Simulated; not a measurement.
Run report: ZnS, geometry relaxation

ZnS (8 atoms in the cell), computed with DFT, r2SCAN, plane-wave PAW, default files, scalar-relativistic, no spin polarisation.

The structure derives from an entry of the Crystallography Open Database. It belongs to a series of runs on one base structure; here: functional r2SCAN, ions relaxed at fixed cell.

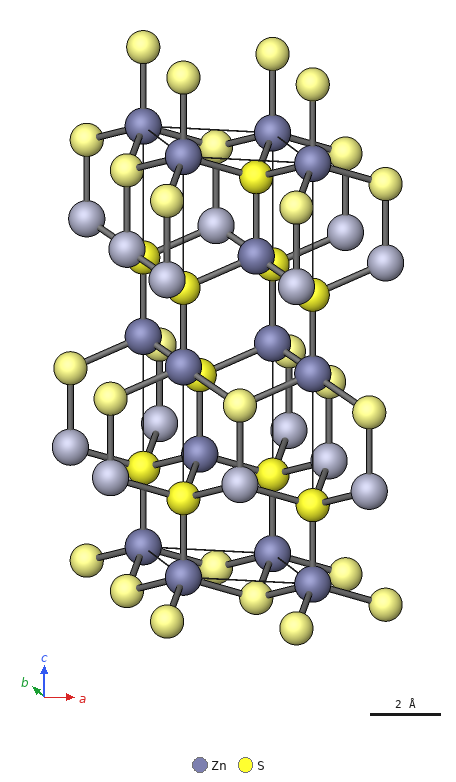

*The input geometry (ball-and-stick view of the cell of the calculation, seen slightly off an axis; neighbours outside the cell are drawn fainter).*

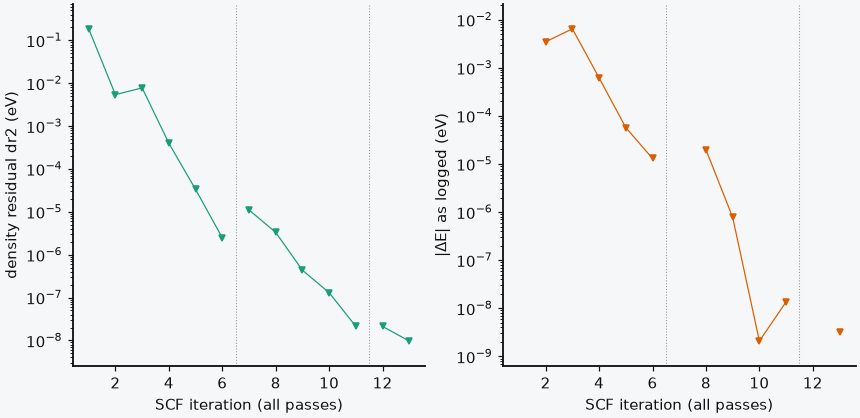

*Convergence of the self-consistent field: density residual dr2 and size of the energy change against the SCF iteration. Dotted lines part the SCF passes that the log prints in full.*

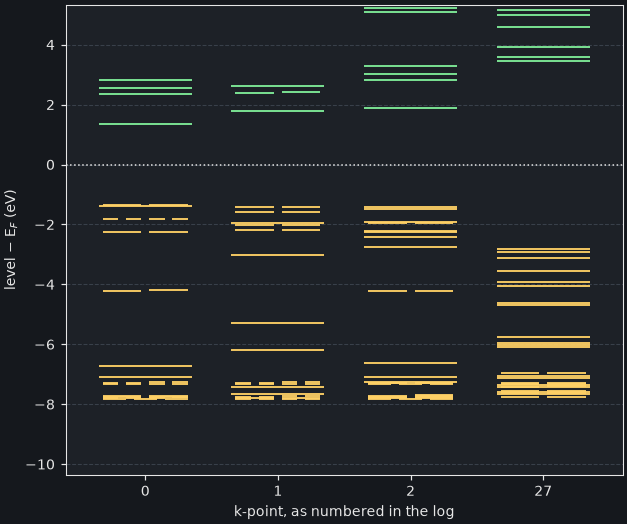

*Kohn–Sham levels near the Fermi level (dotted) at the few k-points that the log prints; levels within 0.02 eV of each other stand side by side.*

Among these points the highest filled and lowest empty levels are 2.69 eV apart, which is the gap on the mesh.

These pictures come from the run below.

## Input
```yaml
crystal:
  lattice:
    - [3.8227, 0.0, 0.0]
    - [-1.91135, 3.310555311, 0.0]
    - [0.0, 0.0, 12.52]
  atoms:
    - { symbol: Zn, position: [0.0, 0.0, 0.0] }
    - { symbol: Zn, position: [0.0, 0.0, 0.5] }
    - { symbol: Zn, position: [0.3333333333, 0.6666666667, 0.25] }
    - { symbol: Zn, position: [0.6666666667, 0.3333333333, 0.75] }
    - { symbol: S, position: [0.0, 0.0, 0.1875] }
    - { symbol: S, position: [0.0, 0.0, 0.6875] }
    - { symbol: S, position: [0.3333333333, 0.6666666667, 0.4375] }
    - { symbol: S, position: [0.6666666667, 0.3333333333, 0.9375] }
kpoints:
  mp_grid: { grid: [10, 10, 3] }
scf:
  occupations: { method: fermi_dirac, width: 0.01 }
hamiltonian:
  xc: r2scan
  pseudopotentials: { kind: paw }
output:
  forces: true
  stress: true
  populations: true
  efg:
    quadrupole_moments_barn: { Zn: 0.122, S: -0.0694 }
    contact_densities: true
relax:
  f_tol: 0.02
  max_steps: 60
```

Launched with:
```bash
dft run input.yaml --threads 1 --pin off --max-ram 3072MiB --backend cpu --events-out ev --progress --plain --runs-dir out
```

## Log
```
Warning: output.stress: scf.convergence.dr2_threshold = 1e-7 eV (the SCF's general default) is looser than the 8e-10 eV advised for a printed stress (1e-10 eV for each atom of the cell: 8). What an SCF threshold leaves in a stress goes as its square root, and in the free energy as the threshold itself, and one threshold admits the most on a small cell: of the crystals measured, under no hybrid functional and no lock of the moments, on runs that ended without the residual-converged pass, on stresses that held no estimate of that error, the worst erred by over 100 MPa in a component at 1e-7 eV an atom and by under 5 at 1e-10. Every solve of this run answers to scf.convergence.dr2_threshold, and the tensor of one is reported: a single SCF on the reported geometry and on this run's grids (its basis.xc_grid and basis.ecutrho_ratio typed), with scf.convergence.dr2_threshold at 8e-10 eV or tighter, prints it and tightens no other solve. Else set scf.convergence.dr2_threshold to 8e-10 eV or tighter. The threshold is an SCF's pass mark: one that does not reach it within its budget of iterations ends unconverged, or closes short of it on a stop that the run arms, and scf.convergence.dr2_threshold's page says what that costs each kind of run
Engine: dft, aarch64-unknown-linux-gnu
Pseudopotentials: kind: paw
Pseudopotential: Zn, paw, valence charge 12, recommended cutoff 500 eV (meta_gga), Zn.paw
Pseudopotential: S, paw, valence charge 6, recommended cutoff 500 eV (meta_gga), S.paw
Functional definition: r2SCAN
  parameter k0 = 0.174
  parameter k1 = 0.065
  parameter a1 = 4.9479
  exchange = r2scan_x(k0 = k0, k1 = k1, a1 = a1)
  correlation = r2scan_c
Crystal: 8 atoms, lattice volume = 158.444 Å³
Basis set: ecut = 500 eV, 3927 PW (Γ), exchange–correlation on 120×120×384 points (64 copies of the dense FFT grid, shifted against one another)
Bands: 44, of which v1, the nominal top of the filled ones, is band 36 counted from 1 (35 counted from 0)
Symmetry: 12 space group operations
Space group: P63mc (ITA 186), of the structure as read, at distance tolerance 5.4e-5 Å
k-points: 28 of 300 (time reversal used)
Non-local potential: Zn, projectors of the file, l = 0: 2, l = 1: 2, l = 2: 3, l = 3: 1
Non-local potential: S, projectors of the file, l = 0: 2, l = 1: 2, l = 2: 2
PAW form: soft (Blöchl's): semilocal exchange-correlation on the pseudo side does not see the compensation charge
PAW frozen core: Zn, regenerated for the run's functional (the file was generated under x = pbe(κ = 0.804, μ = 0.2195149727645171), c = pbe(β = 0.06672455060314922))
PAW frozen core: S, regenerated for the run's functional (the file was generated under x = pbe(κ = 0.804, μ = 0.2195149727645171), c = pbe(β = 0.06672455060314922))
PAW one-centre angular grid: Zn, 590 points (default); XC on 261 of its mesh's 2673 points in the sphere
PAW one-centre angular grid: S, 302 points (default); XC on 160 Gauss nodes
Initial density: superposition of atomic densities (neutral atoms: chi_scale 0, normalization atom), corrected by the library's trained network
Initial wavefunctions: pseudopotential atomic-orbital guess
Functional: x = r2scan, c = r2scan; τ floored in thin density (d = 2e-4 eV/Å³)
SCF iter   1: F=—  HF=-16933.797490 eV  |F-HF|=—  |Δ(HF+E_count)|=         —  Δρ=1.54e-2  dr2=1.86e-1  dr2_τ=2.54e-2  ethr=1.77e-3  ⟨swp⟩=9.7  Hψ=6203  notcnv=0  defer=1
preconditioner: auto → Resta (q_TF=auto, 2.392 Å⁻¹)  ε∞=5.8  [insulator: Δε(μ)=2.669 eV  Ē_g=11.402 eV  σ=0.010 eV  W_gap=1.00  n_scr=38 (ndim 8)  ℏωp=25.0 eV  f_vac=0.035  D(μ)=0.00/eV (n_scr^D=0)  ε∞_Penn≈5.8]
SCF iter   2: F=—  HF=-16933.794038 eV  |F-HF|=—  |Δ(HF+E_count)|=   3.45e-3  Δρ=2.37e-3  dr2=5.42e-3  dr2_τ=1.08e-3  ethr=2.59e-4  ⟨swp⟩=2.9  Hψ=2573  notcnv=0  defer=75
SCF iter   3: F=—  HF=-16933.787612 eV  |F-HF|=—  |Δ(HF+E_count)|=   6.43e-3  Δρ=3.26e-3  dr2=7.79e-3  dr2_τ=5.89e-5  ethr=7.53e-6  ⟨swp⟩=2.8  Hψ=2277  notcnv=0  defer=75
SCF iter   4: F=—  HF=-16933.786995 eV  |F-HF|=—  |Δ(HF+E_count)|=   6.16e-4  Δρ=6.79e-4  dr2=3.99e-4  dr2_τ=1.65e-5  ethr=7.53e-6  ⟨swp⟩=3.0  Hψ=2153  notcnv=0  defer=75
SCF iter   5: F=—  HF=-16933.787052 eV  |F-HF|=—  |Δ(HF+E_count)|=   5.69e-5  Δρ=1.60e-4  dr2=3.33e-5  dr2_τ=9.16e-7  ethr=5.54e-7  ⟨swp⟩=2.1  Hψ=2167  notcnv=0  defer=75
SCF iter   6: F=-16933.787066 eV  HF=-16933.787065 eV  |F-HF|=5.25e-7  |Δ(HF+E_count)|=   1.30e-5  Δρ=4.77e-5  dr2=2.49e-6  dr2_τ=1.14e-8  ethr=1.39e-8  ⟨swp⟩=4.0  Hψ=4367  notcnv=0
SCF 1 converged in 6 iterations: F = -16933.787066 eV  dr2 = 2.49e-6
  greatest PAW one-centre occupation: 0.983 electrons in one spin orbital (limit 2), on the Zn atom at site 3 (counted from 0), in its partial waves of l = 2
relax step   1: F+E_penalty+E_count = -16933.78706577 eV  Δ(F+E_penalty+E_count) = +0.000e0 eV  max|allowed force component| = 4.235e-2 eV/Å  Δτ_max = 0.0000 Å  (6 SCF iters, dr2 threshold 1.00e-5 eV, accepted)
Initial density: handed on by an earlier stage of this run
Initial wavefunctions: those handed on with the density
iter 1 solved again at ethr=1.55e-8 eV; its pass at ethr=3.10e-3 eV (dr2=1.11e-5 eV) is discarded
SCF iter   1: F=—  HF=-16933.787196 eV  |F-HF|=—  |Δ(HF+E_count)|=         —  Δρ=1.10e-4  dr2=1.11e-5  dr2_τ=4.32e-5  ethr=1.55e-8  ⟨swp⟩=2.8  Hψ=4050  notcnv=0  defer=75
preconditioner: auto → Resta (q_TF=auto, 2.392 Å⁻¹)  ε∞=6.0  [insulator: Δε(μ)=2.687 eV  Ē_g=11.220 eV  σ=0.010 eV  W_gap=1.00  n_scr=38 (ndim 8)  ℏωp=25.0 eV  f_vac=0.032  D(μ)=0.00/eV (n_scr^D=0)  ε∞_Penn≈6.0]
SCF iter   2: F=—  HF=-16933.787216 eV  |F-HF|=—  |Δ(HF+E_count)|=   1.98e-5  Δρ=5.75e-5  dr2=3.31e-6  dr2_τ=5.15e-8  ethr=1.54e-8  ⟨swp⟩=2.0  Hψ=2165  notcnv=0  defer=75
SCF iter   3: F=—  HF=-16933.787217 eV  |F-HF|=—  |Δ(HF+E_count)|=   7.76e-7  Δρ=1.99e-5  dr2=4.34e-7  dr2_τ=7.64e-9  ethr=4.59e-9  ⟨swp⟩=2.1  Hψ=1983  notcnv=0  defer=75
SCF iter   4: F=—  HF=-16933.787217 eV  |F-HF|=—  |Δ(HF+E_count)|=   2.08e-9  Δρ=9.95e-6  dr2=1.30e-7  dr2_τ=2.28e-9  ethr=1.39e-10  ⟨swp⟩=5.0  Hψ=5236  notcnv=0
SCF iter   5: F=-16933.787217 eV  HF=-16933.787217 eV  |F-HF|=3.08e-9  |Δ(HF+E_count)|=   1.36e-8  Δρ=3.19e-6  dr2=2.12e-8  dr2_τ=2.13e-10  ethr=1.39e-10  ⟨swp⟩=4.6  Hψ=4533  notcnv=0
SCF 2 converged in 5 iterations: F = -16933.787217 eV  dr2 = 2.12e-8
  greatest PAW one-centre occupation: 0.983 electrons in one spin orbital (limit 2), on the Zn atom at site 2 (counted from 0), in its partial waves of l = 2
relax step   2: F+E_penalty+E_count = -16933.78721683 eV  Δ(F+E_penalty+E_count) = -1.511e-4 eV  max|allowed force component| = 1.772e-2 eV/Å  Δτ_max = 0.0020 Å  (5 SCF iters, accepted)
NSCF: frozen V_eff on 28 k-points
the band table was solved once a step of the walk had ended and its energy, with any forces and stress, was formed, with the checks that follow a solve (5437 applications of the Hamiltonian). They found nothing against the state; the energy, forces and stress were not computed again (output.eigenvalues in the input reference)
iter 1 solved again at ethr=2.95e-11 eV; its pass at ethr=3.10e-3 eV (dr2=2.13e-8 eV) is discarded
SCF iter   1: F=—  HF=-16933.787217 eV  |F-HF|=—  |Δ(HF+E_count)|=         —  Δρ=3.19e-6  dr2=2.12e-8  dr2_τ=2.13e-10  ethr=2.95e-11  ⟨swp⟩=1.0  Hψ=3584  notcnv=0
SCF iter   2: F=-16933.787217 eV  HF=-16933.787217 eV  |F-HF|=2.42e-9  |Δ(HF+E_count)|=   3.17e-9  Δρ=1.91e-6  dr2=9.65e-9  dr2_τ=8.64e-11  ethr=2.95e-11  ⟨swp⟩=3.8  Hψ=3656  notcnv=0
SCF 3 converged in 2 iterations: F = -16933.787217 eV  dr2 = 9.65e-9
NSCF: frozen V_eff on 28 k-points
the band table was solved once a step of the walk had ended and its energy, with any forces and stress, was formed, with the checks that follow a solve (4631 applications of the Hamiltonian). They found nothing against the state; the energy, forces and stress were not computed again (output.eigenvalues in the input reference)
SCF converged after 2 iterations
Free energy (F): -16933.787217 eV
Harris-Foulkes:  -16933.787217 eV  (|F-HF|=2.42e-9)
Internal energy: -16933.787217 eV  (E = F + TS)
E sigma→0 (E₀):  -16933.787217 eV
Fermi energy:    6.813366 eV
--- Per-component energies (eV) ---
  E_band       = -12.916480
  E_kinetic    = 949.012463
  E_local      = -8202.796928  (includes V_loc(G=0)·N_el)
  E_nonlocal   = 2586.906405
  E_hartree    = 3440.902476
  E_xc         = -862.442909
  E_vxc        = -591.913194  (∫ρ·V_xc dr)
  E_paw        = -9840.304455  (= ΣΔE_a)
  E_vpaw       = -1665.220491  (= ΣTr[D̂ρ^β])
  E_aug_tail   = -0.000272  (compensation charges beyond the density's cutoff)
  E_vtau       = 29.288784  (kinetic-family band-sum trace: ∫τ·v_τ [+ j·A + Jᵃ·Aᵃ] dr)
  E_ewald      = -5003.894455
  E_core_change = -1.169542  (= ΣΔE_core)
  E_smearing   = -0.000000  (= −TS)
  E_closure    = -0.000000  (closes the sum)
  Σ components = -16933.787217   (vs F -16933.787217, Δ=0.00e0)
--- Forces (eV/Å), atoms counted from 1 ---
  atom   1  Zn     0.00000000     0.00000000     0.01364424
  atom   2  Zn     0.00000000    -0.00000000     0.01364424
  atom   3  Zn     0.00000000     0.00000000     0.00607652
  atom   4  Zn    -0.00000000    -0.00000000     0.00607652
  atom   5  S     -0.00000000    -0.00000000    -0.01772088
  atom   6  S     -0.00000000     0.00000000    -0.01772088
  atom   7  S      0.00000000     0.00000000    -0.00201117
  atom   8  S      0.00000000    -0.00000000    -0.00201117
  max |Σ_I F_I| component: 2.26e-5 eV/Å
--- Stress (GPa, compression-positive) ---
       -0.858874       0.000000       0.000000
        0.000000      -0.858874      -0.000000
        0.000000       0.000000      -0.978790
  P = ⅓ Tr σ = -0.8988 GPa (-8.988 kbar)
--- PAW observables at the nuclei: V_zz in 10²¹ V/m², potentials from the cell's mean, atoms counted from 1 ---
  atom   1  Zn V_zz =    +0.153774   η = 0.0000   by run symmetry: allowed   C_q = +0.4536 MHz
            electrostatic potential = -3942.260821 V   contact ρ = 166447.672514 e/Å³
  atom   2  Zn V_zz =    +0.153774   η = 0.0000   by run symmetry: allowed   C_q = +0.4536 MHz
            electrostatic potential = -3942.260821 V   contact ρ = 166447.672514 e/Å³
  atom   3  Zn V_zz =    +0.005965   η = 0.0000   by run symmetry: allowed   C_q = +0.0176 MHz
            electrostatic potential = -3942.251473 V   contact ρ = 166447.742899 e/Å³
  atom   4  Zn V_zz =    +0.005965   η = 0.0000   by run symmetry: allowed   C_q = +0.0176 MHz
            electrostatic potential = -3942.251473 V   contact ρ = 166447.742899 e/Å³
  atom   5  S  V_zz =    +0.094892   η = 0.0000   by run symmetry: allowed   C_q = -0.1592 MHz
            electrostatic potential = -1632.486512 V   contact ρ = 19735.055926 e/Å³
  atom   6  S  V_zz =    +0.094892   η = 0.0000   by run symmetry: allowed   C_q = -0.1592 MHz
            electrostatic potential = -1632.486512 V   contact ρ = 19735.055926 e/Å³
  atom   7  S  V_zz =    +0.201119   η = 0.0000   by run symmetry: allowed   C_q = -0.3375 MHz
            electrostatic potential = -1632.501778 V   contact ρ = 19735.062238 e/Å³
  atom   8  S  V_zz =    +0.201119   η = 0.0000   by run symmetry: allowed   C_q = -0.3375 MHz
            electrostatic potential = -1632.501778 V   contact ρ = 19735.062238 e/Å³
--- Band table (eV; the first three rows and the last of 28) ---
  k-point 0: bands = ["-8.1946", "-7.7697", "-7.7607", "-7.2548", "-1.0168", "-1.0122", "-1.0122", "-0.9764", "-0.9696", "-0.9696", "-0.9602", "-0.9474", "-0.9474", "-0.9072", "-0.9072", "-0.5063", "-0.5063", "-0.4988", "-0.4988", "-0.4701", "-0.4701", "-0.4540", "-0.4540", "-0.2905", "0.0883", "2.6025", "2.6212", "4.5749", "4.5749", "4.9869", "4.9869", "5.0014", "5.0014", "5.4247", "5.4665", "5.4665", "8.1532", "9.1578", "9.3733", "9.6242", "12.2868", "12.2868", "12.4088", "12.5779"]
  k-point 1: bands = ["-8.1408", "-7.9882", "-7.5223", "-7.3293", "-1.0176", "-1.0108", "-1.0051", "-1.0051", "-0.9866", "-0.9866", "-0.9311", "-0.9311", "-0.9138", "-0.9138", "-0.8467", "-0.5956", "-0.5044", "-0.5044", "-0.5007", "-0.5007", "-0.4660", "-0.4660", "-0.4580", "-0.4580", "0.6254", "1.5289", "3.7793", "4.6288", "4.6288", "4.7793", "4.7793", "4.8705", "5.2220", "5.2220", "5.3990", "5.3990", "8.6125", "9.2156", "9.2349", "9.4211", "12.2552", "12.2867", "12.3688", "12.3688"]
  k-point 2: bands = ["-8.1260", "-7.7129", "-7.7039", "-7.2164", "-1.0169", "-1.0037", "-0.9980", "-0.9890", "-0.9787", "-0.9525", "-0.9347", "-0.9301", "-0.9252", "-0.8994", "-0.8868", "-0.5182", "-0.5128", "-0.4999", "-0.4924", "-0.4886", "-0.4710", "-0.4683", "-0.4499", "-0.2638", "0.1918", "2.5813", "2.5999", "4.0644", "4.4113", "4.5521", "4.5810", "4.8613", "4.8711", "4.8945", "5.3386", "5.3816", "8.6905", "9.6401", "9.8219", "10.0875", "11.8967", "12.0297", "12.2084", "12.4745"]
  k-point 27: bands = ["-7.0862", "-7.0580", "-6.9905", "-6.9697", "-0.9309", "-0.9287", "-0.8495", "-0.8196", "-0.8129", "-0.7944", "-0.7489", "-0.7423", "-0.6168", "-0.5945", "-0.5772", "-0.5554", "-0.5127", "-0.5058", "-0.4823", "-0.4672", "-0.3082", "-0.2482", "-0.1570", "-0.1529", "0.7085", "0.7853", "0.8683", "1.0552", "2.1329", "2.1884", "2.7766", "2.8959", "3.2685", "3.6833", "3.9018", "3.9959", "10.2812", "10.3957", "10.7437", "11.4119", "11.8008", "11.9846", "12.5087", "12.6745"]
--- Relaxed structure (2 steps of the walk, 2 accepted, 0 SCFs on fresh bases) ---
  F+E_penalty+E_count = -16933.78721683 eV   max|allowed force component| = 1.772e-2 eV/Å
  atoms:
    - { symbol: Zn, position: [9.094106331382292e-35, 1.3150072226944767e-34, 2.698830330054646e-5] }
    - { symbol: Zn, position: [-7.388933510686724e-35, -1.9816007457193264e-34, 0.5000269883033005] }
    - { symbol: Zn, position: [0.33333333333333326, 0.6666666666666666, 0.2500374282935008] }
    - { symbol: Zn, position: [0.6666666666666667, 0.33333333333333326, 0.7500374282935008] }
    - { symbol: S, position: [3.34617632923444e-35, 1.508925338483524e-34, 0.1873417418349216] }
    - { symbol: S, position: [-4.964957063323635e-35, -1.4968054562467086e-34, 0.6873417418349216] }
    - { symbol: S, position: [0.33333333333333326, 0.6666666666666666, 0.437593841568277] }
    - { symbol: S, position: [0.6666666666666667, 0.33333333333333326, 0.9375938415682769] }
--- Löwdin populations: 8 sites ---
  site symbol       q [e]
     0     Zn     10.6925
     1     Zn     10.6925
     2     Zn     10.6944
     3     Zn     10.6944
     4      S      7.1174
     5      S      7.1174
     6      S      7.1185
     7      S      7.1185
  spilling = 0.010479 (of n_electrons = 72.000000)
```

## File populations.tsv
```
# site	symbol	l	j	q
# orbitals = lowdin
# n_electrons = 72.000000
# spilling = 0.010479
0	Zn	0_4S	-	0.714890
0	Zn	2_3D	-	9.977586
1	Zn	0_4S	-	0.714890
1	Zn	2_3D	-	9.977586
2	Zn	0_4S	-	0.716587
2	Zn	2_3D	-	9.977834
3	Zn	0_4S	-	0.716587
3	Zn	2_3D	-	9.977834
4	S	0_3S	-	1.849975
4	S	1_3P	-	5.267376
5	S	0_3S	-	1.849975
5	S	1_3P	-	5.267376
6	S	0_3S	-	1.850147
6	S	1_3P	-	5.268366
7	S	0_3S	-	1.850147
7	S	1_3P	-	5.268366
```

## Trajectory as extended XYZ (Å, eV, eV/Å), 2 frames, from step=1 to step=2
```
8
Lattice="3.8227 0.0000 0.0000 -1.9114 3.3106 0.0000 0.0000 0.0000 12.5200" Properties=species:S:1:pos:R:3:forces:R:3 step=1 energy=-16933.78707
Zn    0.0000    0.0000    0.0000    0.0000   0.0000   0.0204
Zn    0.0000    0.0000    6.2600    0.0000   0.0000   0.0204
Zn    0.0000    2.2070    3.1300    0.0000   0.0000   0.0084
Zn    1.9114    1.1035    9.3900    0.0000   0.0000   0.0084
S     0.0000    0.0000    2.3475    0.0000   0.0000  -0.0424
S     0.0000    0.0000    8.6075    0.0000   0.0000  -0.0424
S     0.0000    2.2070    5.4775    0.0000   0.0000   0.0135
S     1.9114    1.1035   11.7375    0.0000   0.0000   0.0135
8
Lattice="3.8227 0.0000 0.0000 -1.9114 3.3106 0.0000 0.0000 0.0000 12.5200" Properties=species:S:1:pos:R:3:forces:R:3 step=2 energy=-16933.78722
Zn    0.0000    0.0000    0.0003    0.0000   0.0000   0.0136
Zn    0.0000    0.0000    6.2603    0.0000   0.0000   0.0136
Zn    0.0000    2.2070    3.1305    0.0000   0.0000   0.0061
Zn    1.9114    1.1035    9.3905    0.0000   0.0000   0.0061
S     0.0000    0.0000    2.3455    0.0000   0.0000  -0.0177
S     0.0000    0.0000    8.6055    0.0000   0.0000  -0.0177
S     0.0000    2.2070    5.4787    0.0000   0.0000  -0.0020
S     1.9114    1.1035   11.7387    0.0000   0.0000  -0.0020
```

## Summary

```csv
quantity,value
outcome,converged
space group (tolerance 0.01 Å),P6₃mc (186)
electrons treated,72
free energy,−16933.7872 eV
Fermi energy,6.813 eV
gap on the k-point mesh,2.69 eV
pressure,−0.90 GPa
final volume,158.44 Å³
field gradient V_zz (10²¹ V/m²),"Zn 0.15, Zn 0.15, Zn 0.0060, Zn 0.0060, S 0.0949, S 0.0949, S 0.20, S 0.20"
largest force (length of the vector) at the end,0.018 eV/Å
final cell,"a = 3.823 Å, b = 3.823 Å, c = 12.520 Å, α = 90.00°, β = 90.00°, γ = 120.00°"
hardware,"1 thread of Arm Neoverse N1, 54 GiB of memory available, shared host"
wall time,3.1 min
peak memory,0.84 GiB
```

## Remarks

The program warns: the SCF threshold is looser than advised for the printed stress.
